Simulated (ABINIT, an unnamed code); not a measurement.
# KF (Carobbiite): G0W0 with ABINIT, start to end, part 3 of 3

Wanted: ground state, empty states, screening and self-energy for KF (Carobbiite).

ABINIT 10.8.3.22 (patched build); LDA and many-body steps on it, plane waves. Known limits of the many-body steps: not at the basis limit; coarse k mesh.

So far. Step 4 (Empty states on the mesh, 4×4×4 mesh, 38 bands): On this mesh the gap is 5.822 eV. Step 5 (Screening, 4×4×4 mesh, 34 bands, screening to 98 eV): Local fields lower ε∞ by 9 %. On a Γ-centred mesh this coarse the value itself is usually too large, while a short band sum pulls it down.

## (6) Self-energy, 4×4×4 mesh, 34 bands, screening to 98 eV

The self-energy is evaluated for the states that the input lists, and the levels follow from it, in one-shot runs by the linearised quasiparticle equation.

This step: G0W0 on LDA, plane waves, norm-conserving pseudopotentials.

run.abi

```
acell 3*1.0 Angstrom
rprim 
  0.000000000000 2.671850000000 2.671850000000
  2.671850000000 0.000000000000 2.671850000000
  2.671850000000 2.671850000000 0.000000000000
ntypat 2
znucl 19 9
natom 2
typat 1 2
xred 
  0.000000000000 0.000000000000 0.000000000000
  0.500000000000 0.500000000000 0.500000000000
pp_dirpath "pseudos"
pseudos "K.upf, F.upf"
ecut 36
ngkpt 4 4 4
nshiftk 1
shiftk 0 0 0
kptopt 1
chksymbreak 0
istwfk *1
occopt 1
irdwfk 1
optdriver 4
nband 34
gwcalctyp 0
ecutsigx 36
symsigma 1
nkptgw 1
kptgw 
  0.0000000000 0.0000000000 0.0000000000
bdgw 
  6 12
ecuteps 3.6
irdscr 1
ppmodel 1
indata_prefix "in"
outdata_prefix "out"
tmpdata_prefix "tmp"
```

Launch:

```sh
> abinit run.abi > log
```

Numbers of over 12 decimals in the logs are rounded to 6 here.

The log of the run:

```text
.Version 10.8.3.22 of ABINIT. v10.8.2 released Aug 2026.

 Symmetries : space group Fm -3 m (#225); Bravais cF (face-center cubic)
[... echo of the input left out ...]
== DATASET  1 ==================================================================
-   mpi_nproc: 1, omp_nthreads: -1 (-1 if OMP is not activated)

--- !DatasetInfo
iteration_state: {dtset: 1, }
dimensions: {natom: 2, nkpt: 8, mband: 34, nsppol: 1, nspinor: 1, nspden: 1, mpw: 2685, }
cutoff_energies: {ecut:  36.0, pawecutdg:  -1.0, }
electrons: {nelect:   1.60000000E+01, charge:   0.00000000E+00, occopt:   1.00000000E+00, tsmear:   1.00000000E-02, }

 SIGMA: Calculation of the GW corrections

 Based on a program developped by R.W. Godby, V. Olevano, G. Onida, and L. Reining.
 Incorporated in ABINIT by V. Olevano, G.-M. Rignanese, and M. Torrent.
.Using double precision arithmetic ; gwpc =  8

[... cell and pseudopotentials left out ...]
--------------------------------------------------------------------------------

 ==== K-mesh for the wavefunctions ====
 Number of points in the irreducible wedge :     8
[... list of points left out ...]
 Together with 48 symmetry operations and time-reversal symmetry
 yields    64 points in the full Brillouin Zone.

 ==== Q-mesh for screening function ====
 Number of points in the irreducible wedge :     8
[... list of points left out ...]
 Together with 48 symmetry operations and time-reversal symmetry
 yields    64 points in the full Brillouin Zone.

 vcoul_init : cutoff-mode = AUXILIARY_FUNCTION
 q-points for optical limit:   1
     1)      0.000010    0.000020    0.000030
 setmesh: FFT mesh size selected  =    40x   40x   40
          total number of points  =        64000

 Number of electrons calculated from density =   16.0000; Expected =   16.0000
 average of density, n =  0.062152
 r_s =    1.5661
 omega_plasma =   24.0483 [eV]

 === KS Band Gaps ===
  >>>> For spin  1
   Minimum direct gap =   5.8215 [eV], located at k-point      :   0.0000  0.0000  0.0000
   Fundamental gap    =   5.8215 [eV], Top of valence bands at :   0.0000  0.0000  0.0000
                                       Bottom of conduction at :   0.0000  0.0000  0.0000
 SIGMA fundamental parameters:
 PLASMON POLE MODEL  1
 number of plane-waves for SigmaX                 2685
 number of plane-waves for SigmaC and W             65
 number of plane-waves for wavefunctions          2685
 number of bands                                    34
 number of independent spin polarizations            1
 number of spinorial components                      1
 number of k-points in IBZ                           8
 number of q-points in IBZ                           8
 number of symmetry operations                      48
 number of k-points in BZ                           64
 number of q-points in BZ                           64
 number of frequencies for dSigma/dE                 9
 frequency step for dSigma/dE [eV]                0.25
 number of omega for Sigma on real axis              0
 max omega for Sigma on real axis  [eV]           0.00
 zcut for avoiding poles [eV]                     0.10

 EPSILON^-1 parameters (SCR file):
 dimension of the eps^-1 matrix on file             65
 dimension of the eps^-1 matrix used                65
 number of plane-waves for wavefunctions          2685
 number of bands                                    34
 number of q-points in IBZ                           8
 number of frequencies                               2
 number of real frequencies                          1
 number of imag frequencies                          1

 matrix elements of self-energy operator (all in [eV])

 Perturbative Calculation

--- !SelfEnergy_ee
iteration_state: {dtset: 1, }
kpoint     : [   0.000,    0.000,    0.000, ]
spin       : 1
KS_gap     :    5.821
QP_gap     :    9.960
Delta_QP_KS:    4.139
data: !SigmaeeData |
     Band     E0 <VxcDFT>   SigX SigC(E0)      Z dSigC/dE  Sig(E)    E-E0       E
        6  -0.305 -21.597 -29.368   4.952   0.811  -0.233 -23.884  -2.287  -2.592
        7  -0.305 -21.597 -29.368   4.952   0.811  -0.233 -23.884  -2.287  -2.592
        8  -0.305 -21.597 -29.368   4.952   0.811  -0.233 -23.884  -2.287  -2.592
        9   5.516  -8.806  -4.130  -2.614   0.898  -0.114  -6.954   1.852   7.368
       10  10.239 -11.047  -4.836  -2.598   0.891  -0.123  -7.830   3.217  13.455
       11  10.239 -11.047  -4.836  -2.598   0.891  -0.123  -7.830   3.217  13.455
       12  10.239 -11.047  -4.836  -2.598   0.891  -0.123  -7.830   3.217  13.455

== END DATASET(S) ==============================================================
================================================================================

 -outvars: echo values of variables after computation  --------
           etotal      0.0000000000E+00
            nband          34
             nkpt           8
          spgroup         225
 [... the other variables as echoed above ...]

 Calculation completed.
```

Numbers from this step:

```yaml
g0w0_gap_on_the_points_computed: 9.96 eV
starting_gap_on_the_mesh: 5.822 eV
k_of_the_valence_top: 0, 0, 0
k_of_the_conduction_bottom: 0, 0, 0
z_at_the_valence_top: 0.811
z_at_the_conduction_bottom: 0.898
least_direct_g0w0_gap_on_the_computed_points: 9.96 eV
```

The gap on the mesh goes from 5.82 eV to 9.96 eV, a correction of +4.14 eV.

Limits: finite bands, cutoff and mesh; coarse k mesh. v1 is the top filled band, c1 the lowest empty one. The levels before and after the correction (eV, zero at the valence-band top of each column):

|  | conduction bottom | valence top |
| --- | --- | --- |
| Kohn-Sham | 5.82 | 0.00 |
| G0W0 | 9.96 | 0.00 |

|  | level | energy (eV) |
| --- | --- | --- |
| Kohn-Sham | Γ v3-v1 | 0.000 |
| Kohn-Sham | Γ c1 | 5.822 |
| Kohn-Sham | Γ c2-c4 | 10.544 |
| G0W0 | Γ v3-v1 | 0.000 |
| G0W0 | Γ c1 | 9.960 |
| G0W0 | Γ c2-c4 | 16.047 |

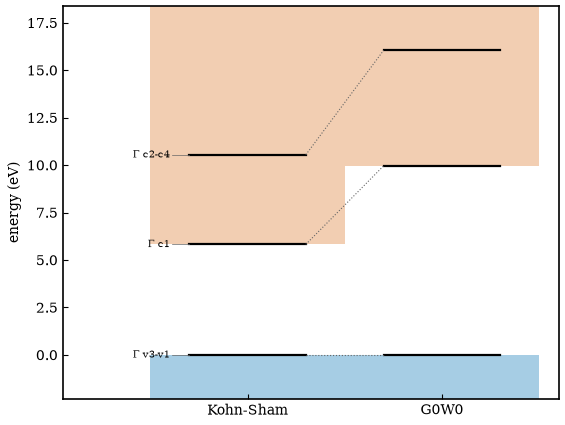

Levels before and after the correction. Shaded: valence and conduction bands.

## (8) Summary of results

| Property | Result |
| --- | --- |
| LDA gap | 5.82 eV, direct |
| G0W0 gap on the mesh | 9.96 eV |
| GW settings | 4×4×4 mesh, 34 bands, screening to 98 eV, Godby-Needs plasmon pole |
| known limits | not at the basis limit; coarse k mesh |

In words: G0W0 moves the gap on the mesh from 5.82 eV to 9.96 eV (+4.14 eV), with Z of 0.81 and 0.90 at the edges. Local fields lower the RPA ε∞ on this mesh from 2.14 to 1.95; a Γ-centred mesh this coarse tends to raise both, most where the direct gap is narrow, while a short band sum lowers them. Only 1 of the mesh's irreducible points was corrected, so a valley elsewhere could overtake. The dearest step here is «bands along the symmetry lines». Bands and cutoff are finite, so the gap is not at the basis limit. The miss can reach some tenths of an eV and take either sign; the mesh is an error of its own. In the G0W0 run levels were corrected at 1 k point alone, so a gap called «on the mesh» is the least over those, and an edge elsewhere would be missed. The 4×4×4 mesh is coarse for this cell, which bears on the long-range parts of exchange and screening.

[Paths, hosts, dates, memory and timing lines, banners, echoed tables and standing remarks are left out of the program output.]

[Logs are printed without paths, hosts, clocks, repeated set-up lines and the standing remarks that a program may print on its own settings, such as how far it seeks lower states.]

[Runs of the session that timed out or met a known fault of the program may be left out.]

[Hosts, paths, dates, database ids (printed as entryN), source tags and the programs' standing remarks are cut or masked in the printed files.]

[G0W0 gaps are taken among the corrected bands and points alone; a level outside them can change the order at an edge.]

[Where the unnamed code stands beside ABINIT at settings called matched, ABINIT's density can come from a denser mesh and the files from another edition; pairs whose starting gaps differed by over 0.03 eV were left out, so agreement reads better than it is.]
